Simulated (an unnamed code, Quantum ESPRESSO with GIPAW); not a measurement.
# 15N NMR parameters across crystals

All values are calculated: GIPAW with PBEsol, plane-wave PAW files from pslibrary 1.0.0 recipes, without spin-orbit coupling and without the macroscopic shape term, which differs by a few ppm between crystals (Quantum ESPRESSO with GIPAW, a patched development version). 

Some cells are computed entries of the Materials Project and may be hypothetical forms.

One N site from each crystal (a cation's neighbours lie within 1.2 to 1.3 times its shortest bond, with room for larger anions, an anion's are the cations that count it, and covalent partners count by their radii):

```csv
crystal,space group,surroundings,neighbours,mean bond (Å),σ_iso (ppm),span (ppm)
LiH2N,P-42_1m,bound to H2,2,1.035,204.2,13.0
NH4H2PO4,I-42d,bound to H4,4,1.046,202.1,1.6
SiC2N4,Pn-3m,bound to CSi,2,1.340,185.4,162.9
CH4N2O,P-42_1m,bound to C and 2 H,3,1.132,139.2,121.8
CH4N2S,Pmc2_1,bound to C and 2 H,3,1.129,116.4,161.0
BN,R3m,bound to B3,3,1.446,106.4,223.4
AlN,P6_3/mmc,bound to Al5,5,1.985,90.8,5.3
KCSN,Ima2,bound to C,1,1.185,-4.7,456.8
LaN,P6_3mc,bound to La4,4,2.444,-546.7,5.5
```

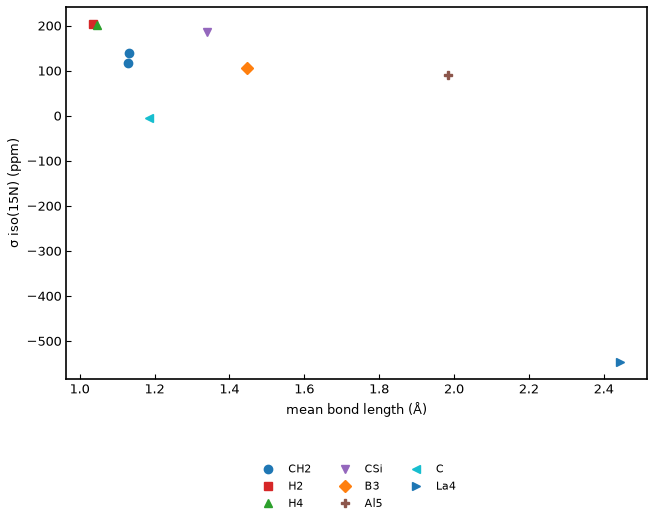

σ_iso against mean bond length, by kind of first shell.

Ranges by kind of site: CH2: 116.4 to 139.2 ppm (2 sites).

Q: What do these two sites give?

| crystal | space group | surroundings | neighbours | mean bond (Å) |
| --- | --- | --- | --- | --- |
| LiH2N | Cc | bound to H2 | 2 | 1.037 |
| KH2N | P2_1/m | bound to H2 | 2 | 1.035 |

Calculated:

```
crystal  space group  surroundings  neighbours  mean bond (Å)  σ_iso (ppm)  span (ppm)
  LiH2N           Cc   bound to H2           2          1.037        197.4        26.0
   KH2N       P2_1/m   bound to H2           2          1.035        185.5        20.7
```

LiH2N (Cc) differs by 6.8 ppm from the one listed site of the same kind. KH2N (P2_1/m) differs by 18.7 ppm from the one listed site of the same kind.

Measured cost of this study's runs, whether or not they are used above (PBEsol), on shared hosts:

| program | run | formula | atoms | k-mesh | cutoff | hardware | runs | wall time |
| --- | --- | --- | --- | --- | --- | --- | --- | --- |
| unnamed code | SCF and fields at the nuclei | LiH2N | 8 | 5×5×4 | 420 eV | 4 threads of Arm Neoverse V2 | 1 | 0.64 s |
| unnamed code | SCF and fields at the nuclei | KH2N | 8 | 6×7×5 | 420 eV | 4 threads of Intel Xeon 6975P-C (Granite Rapids) | 1 | 0.98 s |
| unnamed code | SCF and fields at the nuclei | BN; H4CSN2; LiH2N | 2 to 16 | 3×4×3 to 10×10×10 | 420 eV | 4 threads of Arm Neoverse V1 | 3 | 0.65 to 2.9 s each |
| unnamed code | SCF and fields at the nuclei | AlN | 4 | 8×8×6 | 420 eV | 2 threads of Arm Neoverse V2 | 1 | 0.88 s |
| unnamed code | SCF and fields at the nuclei | KCSN | 8 | 4×4×4 | 420 eV | 4 threads of AMD EPYC 9R45 (Zen 5) | 1 | 0.72 s |
| unnamed code | SCF and fields at the nuclei | LaN | 4 | 10×10×6 | 420 eV | 4 threads of Intel Xeon Platinum 8488C (Sapphire Rapids) | 1 | 2.3 s |
| unnamed code | SCF and fields at the nuclei | PH6NO4 | 24 | 4×4×4 | 420 eV | 8 threads of Arm Neoverse V1 | 1 | 2.4 s |
| unnamed code | SCF and fields at the nuclei | H4CN2O | 16 | 3×3×4 | 420 eV | 8 threads of Arm Neoverse V2 | 1 | 0.68 s |

Each time is that of one step. Some steps read the files of earlier runs, which need not all be listed here.

[Logs are printed without paths, hosts, clocks, repeated set-up lines and the standing remarks that a program may print on its own settings, such as how far it seeks lower states.]

[Hosts, paths, dates, database ids (printed as entryN), source tags and the programs' standing remarks are cut or masked in the printed files.]

[This study's Quantum ESPRESSO runs used a patched development version (8.0dev).]
